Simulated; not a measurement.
# Formation energy and levels of the vacancy V_Na in NaGaSi2O6 (C2/c), part 2 of 2

Wanted: the transition levels of a vacancy in NaGaSi2O6 (C2/c), from a cell of 40 host atoms with 1 Na taken out.

Place-levels on PBEsol runs: charge-transition levels and formation energies with image-charge correction and potential alignment at the atomic sites; PAW set soft_1.

So far. Step 3 (Placing the levels, PBEsol, the zone centre alone): Under PBEsol the gap is 4.43 eV, (+1/0) 0.00 (with band filling), (0/−1) 0.32 eV. Step 4 (Levels against the band edges, PBEsol, cutoff 250): Under PBEsol the gap is 4.30 eV, (+1/0) 0.00 (with band filling), (0/−1) 0.35 eV; the stage before (PBEsol) gave a gap of 4.43 eV and levels within 0.03 eV of these.

## 5. Levels against the band edges, PBEsol, cutoff 300

Contents of qm1.s1/input.yaml:

```yaml
crystal:
  checkpoint: "../qm1.relax.run"
  host: checkpoint
total_charge: -1
basis:
  ecutwfc: 300
  xc_grid: 2
hamiltonian:
  xc: pbesol
  pseudopotentials: { kind: paw, paw: { folder: soft_1 }, xc_functional: pbe }
kpoints:
  mp_grid: { grid: [1, 1, 1] }
scf:
  occupations: { method: fermi_dirac, width: 0.01 }
  max_iter: 60
output:
  forces: true
  eigenvalues: true
  charged_corrections:
    epsilon: [3.09, 3.09, 3.12]
    static_epsilon: [[8.29, 0.0, -0.27], [0.0, 7.97, 0.0], [-0.27, 0.0, 8.09]]
    defect_position: [0.300183, 0.699817, 0.625]
checkpoint:
  write: "../qm1.s1.run"
  compress: false
  write_wavefunctions: false
  write_every: 100000
```

The job ended after 2.5 s (4 threads of Arm Neoverse V1, shared host; peak memory 0.45 GiB).

Contents of levels.s1.yaml:

```yaml
host:
  run: host.s1.run
states: [qm1.s1.run, q0_M1.s1.run, qp1.s1.run, qp1_M2.s1.run]
geometry_from:
  qm1.s1.run: qm1.relax.run
  q0_M1.s1.run: q0_M1.relax_smeared.run
  qp1.s1.run: qp1.relax_smeared.run
  qp1_M2.s1.run: qp1_M2.relax_smeared.run
  host.s1.run: host.relax.run
```

Run with:

```console
> dft place-levels levels.s1.yaml -- --threads 4 --pin off --max-ram 15073MiB
```

Numbers of over 12 decimals in the logs are rounded to 6 here.

The log of the run:

```text
[...]
(0/-1) 0.328 eV above the valence edge, 4.067 eV under the conduction edge
  edges by pbesol, gap 4.395 eV; the host is sampled to repeats of 6.48 Å
[... the lines on each state left out ...]
```

Elapsed: 0.23 s, on 4 threads.

Under PBEsol the gap is 4.39 eV, (+1/0) 0.00 (with band filling), (0/−1) 0.33 eV; the stage before (PBEsol) gave a gap of 4.30 eV and levels within 0.02 eV of these.

## 6. Levels against the band edges, PBEsol, cutoff 350

qm1.s2/input.yaml, as its differences from qm1.s1/input.yaml of step 5:

```diff
@@ -5,3 +5,3 @@
 basis:
-  ecutwfc: 300
+  ecutwfc: 350
   xc_grid: 2
@@ -23,3 +23,3 @@
 checkpoint:
-  write: "../qm1.s1.run"
+  write: "../qm1.s2.run"
   compress: false
```

It took 3 s on 4 threads; peak memory 0.49 GiB.

Contents of levels.s2.yaml:

```yaml
host:
  run: host.s2.run
states: [qm1.s2.run, q0_M1.s2.run, qp1.s2.run, qp1_M2.s2.run]
geometry_from:
  qm1.s2.run: qm1.relax.run
  q0_M1.s2.run: q0_M1.relax_smeared.run
  qp1.s2.run: qp1.relax_smeared.run
  qp1_M2.s2.run: qp1_M2.relax_smeared.run
  host.s2.run: host.relax.run
```

Run with:

```console
> dft place-levels levels.s2.yaml -- --threads 4 --pin off --max-ram 15073MiB
```

The log of the run:

```text
[...]
(0/-1) 0.319 eV above the valence edge, 4.102 eV under the conduction edge
  edges by pbesol, gap 4.421 eV; the host is sampled to repeats of 6.48 Å
[... the lines on each state left out ...]
```

The job ended after 0.22 s (4 threads).

Under PBEsol the gap is 4.42 eV, (+1/0) 0.00 (with band filling), (0/−1) 0.32 eV; the stage before (PBEsol) gave a gap of 4.39 eV and levels within 0.01 eV of these.

## 7. place-levels, PBEsol, cutoff 600

qm1.s3/input.yaml, as its differences from qm1.s2/input.yaml of step 6:

```diff
@@ -5,3 +5,3 @@
 basis:
-  ecutwfc: 350
+  ecutwfc: 600
   xc_grid: 2
@@ -23,3 +23,3 @@
 checkpoint:
-  write: "../qm1.s2.run"
+  write: "../qm1.s3.run"
   compress: false
```

Elapsed: 4.9 s, on 4 threads; peak memory 0.76 GiB; 18 s of CPU time.

Contents of levels.s3.yaml:

```yaml
host:
  run: host.s3.run
states: [qm1.s3.run, q0_M1.s3.run, qp1.s3.run, qp1_M2.s3.run]
geometry_from:
  qm1.s3.run: qm1.relax.run
  q0_M1.s3.run: q0_M1.relax_smeared.run
  qp1.s3.run: qp1.relax_smeared.run
  qp1_M2.s3.run: qp1_M2.relax_smeared.run
  host.s3.run: host.relax.run
```

Run with:

```console
> dft place-levels levels.s3.yaml -- --threads 4 --pin off --max-ram 15073MiB
```

The log of the run:

```text
[...]
(0/-1) 0.320 eV above the valence edge, 4.111 eV under the conduction edge
  edges by pbesol, gap 4.431 eV; the host is sampled to repeats of 6.48 Å
[... the lines on each state left out ...]
```

Elapsed: 0.22 s, on 4 threads.

Under PBEsol the gap is 4.43 eV, (+1/0) 0.00 (with band filling), (0/−1) 0.32 eV; the stage before (PBEsol) gave a gap of 4.42 eV and levels within 0.00 eV of these.

## 8. Levels against the band edges, PBEsol, cutoff 700

qm1.s4/input.yaml, as its differences from qm1.s3/input.yaml of step 7:

```diff
@@ -5,3 +5,3 @@
 basis:
-  ecutwfc: 600
+  ecutwfc: 700
   xc_grid: 2
@@ -23,3 +23,3 @@
 checkpoint:
-  write: "../qm1.s3.run"
+  write: "../qm1.s4.run"
   compress: false
```

Wall time 5.8 s (4 threads); peak memory 0.88 GiB.

Contents of levels.s4.yaml:

```yaml
host:
  run: host.s4.run
states: [qm1.s4.run, q0_M1.s4.run, qp1.s4.run, qp1_M2.s4.run]
geometry_from:
  qm1.s4.run: qm1.relax.run
  q0_M1.s4.run: q0_M1.relax_smeared.run
  qp1.s4.run: qp1.relax_smeared.run
  qp1_M2.s4.run: qp1_M2.relax_smeared.run
  host.s4.run: host.relax.run
```

Run with:

```console
> dft place-levels levels.s4.yaml -- --threads 4 --pin off --max-ram 15073MiB
```

The log of the run:

```text
[...]
(0/-1) 0.320 eV above the valence edge, 4.111 eV under the conduction edge
  edges by pbesol, gap 4.431 eV; the host is sampled to repeats of 6.48 Å
[... the lines on each state left out ...]
```

Run time: 0.23 s. Hardware: 4 threads.

Under PBEsol the gap is 4.43 eV, (+1/0) 0.00 (with band filling), (0/−1) 0.32 eV; the stage before (PBEsol) gave a gap of 4.43 eV and levels within 0.00 eV of these.

## 9. place-levels, PBEsol, cutoff 800

qm1.s5/input.yaml, as its differences from qm1.s4/input.yaml of step 8:

```diff
@@ -5,3 +5,3 @@
 basis:
-  ecutwfc: 700
+  ecutwfc: 800
   xc_grid: 2
@@ -23,3 +23,3 @@
 checkpoint:
-  write: "../qm1.s4.run"
+  write: "../qm1.s5.run"
   compress: false
```

Run time: 6.7 s. Hardware: 4 threads; peak memory 0.97 GiB.

Contents of levels.s5.yaml:

```yaml
host:
  run: host.s5.run
states: [qm1.s5.run, q0_M1.s5.run, qp1.s5.run, qp1_M2.s5.run]
geometry_from:
  qm1.s5.run: qm1.relax.run
  q0_M1.s5.run: q0_M1.relax_smeared.run
  qp1.s5.run: qp1.relax_smeared.run
  qp1_M2.s5.run: qp1_M2.relax_smeared.run
  host.s5.run: host.relax.run
```

Run with:

```console
> dft place-levels levels.s5.yaml -- --threads 4 --pin off --max-ram 15073MiB
```

The log of the run:

```text
[...]
(0/-1) 0.320 eV above the valence edge, 4.111 eV under the conduction edge
  edges by pbesol, gap 4.431 eV; the host is sampled to repeats of 6.48 Å
[... the lines on each state left out ...]
```

Wall time 0.24 s (4 threads).

Under PBEsol the gap is 4.43 eV, (+1/0) 0.00 (with band filling), (0/−1) 0.32 eV; the stage before (PBEsol) gave a gap of 4.43 eV and levels within 0.00 eV of these.

## 10. Side by side

Levels between neighbouring charges, in eV above each run's own valence top:

```tsv
	gap (eV)	(+1/0)	(0/−1)	CPU time a state at this stage (restarts are quicker than cold starts)
PBEsol, zone centre alone	4.43	0.00	0.32	17 s
cutoff 250 eV	4.30	0.00	0.35	14 s
cutoff 300 eV	4.39	0.00	0.33	17 s
cutoff 350 eV	4.42	0.00	0.32	22 s
cutoff 600 eV	4.43	0.00	0.32	39 s
cutoff 700 eV	4.43	0.00	0.32	48 s
cutoff 800 eV	4.43	0.00	0.32	56 s
```

Cost of the single points in the series (mean over the states), on Arm Neoverse V1, shared host:

```tsv
setting	threads	wall time	peak memory (GiB)	SCF cycles	plane waves
cutoff 250 eV	4	4 s	0.50	22	3811
cutoff 300 eV	4	4.9 s	0.56	22	4967
cutoff 350 eV	4	5.9 s	0.63	23	6241
cutoff 600 eV	4	10 s	1.1	22	14051
cutoff 700 eV	4	13 s	1.3	22	17675
cutoff 800 eV	4	15 s	1.4	22	21649
```

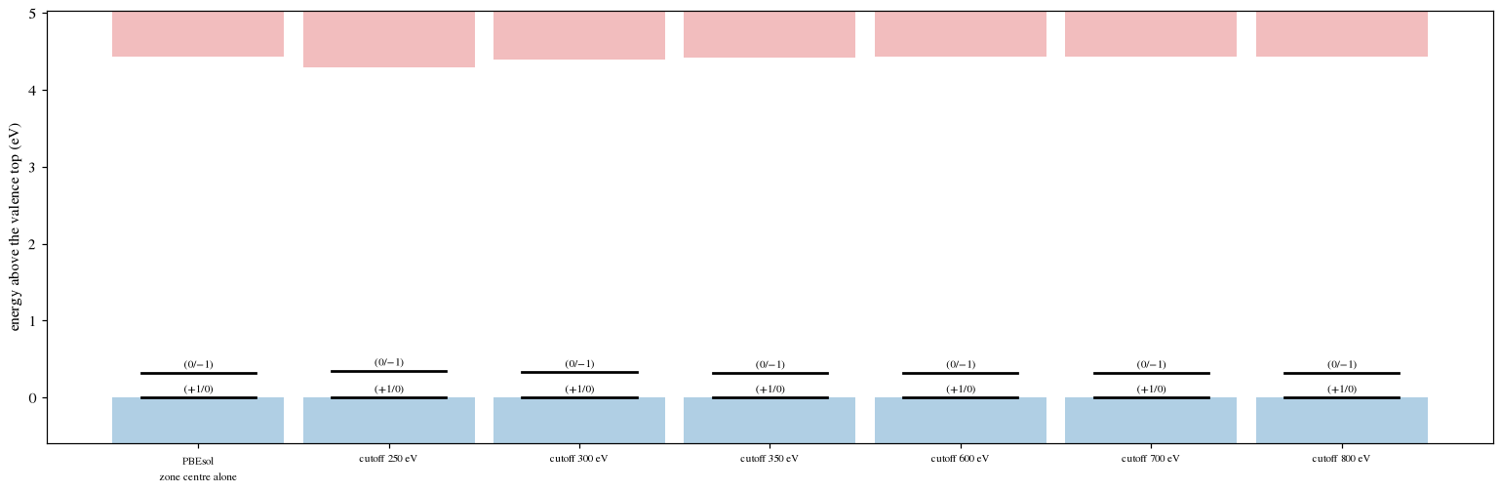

Levels between stable charges at each rung, each against its own band edges (shaded).

## 11. Summary of results

* gap of the host: 4.43 eV (PBEsol)
* level (plus 1/0): 0.00 eV above the valence top (-0.03 eV above the valence top without the band-filling term)
* level (0/minus 1): 0.32 eV above the valence top
* lowest of the charges placed, just above the valence top (0.02 eV): 0
* lowest of the charges placed, just below the conduction bottom (0.02 eV): −1
* lowest formation energy at mid-gap of the charges run, elemental references: 3.08 eV

**Reading.** Of the charges placed (−1, 0 and +1), the lowest changes at 0.32 eV (0/−1) above the valence top, in a gap of 4.43 eV. (0/−1) lies nearer to a band edge than the share of the finite-size correction in it (0.70 eV), and that correction holds for a localised charge alone. Charges below −1 were not placed, so these runs say nothing of levels that involve them. States placed: +1 at 2 μB and 0 μB; 0 at 1 μB; −1 at 0 μB. Other spin states or structures, where not listed, weren't placed. The program finds carriers beyond a band edge of the host and adds a band-filling term at charge +1 (-0.03 eV); steps to such a charge show no bound level, and a defect level inside a band would be read the same way. Against the last setting (cutoff 800 eV) the levels differ by up to 0.03 eV at cutoff 250 eV, 0.01 eV at cutoff 300 eV, 0.00 eV at cutoff 350 eV, 0.00 eV at cutoff 600 eV, 0.00 eV at cutoff 700 eV; coarse members of the series are not the defect's levels. The program doubts the alignment of potentials for at least one state, a sign that the cell is small. Keep in mind: sampling at the zone centre alone can move energies of charged and open-shell states by tenths of an eV or more in cells of this size; the images are only 6.5 Å apart; PBEsol makes the gap too small and tends to spread out bound carriers; where a gas molecule sets a chemical potential or the host's formation energy, its binding is uncorrected.

[Logs are printed without paths, hosts, clocks, repeated set-up lines and the standing remarks that a program may print on its own settings, such as how far it seeks lower states.]

[Hosts, paths, dates, database ids (printed as entryN), source tags and the programs' standing remarks are cut or masked in the printed files.]

[Where a table of states has a column of steps, it counts the stored structures, which are thinned; the runs took as many ionic steps or more.]

[A defect's name tells the site on which it was built; relaxed atoms can leave that site.]

[For some hosts the program warned that the k-mesh of the response run may be too coarse for force constants and the static dielectric constant; such warnings are not shown here.]
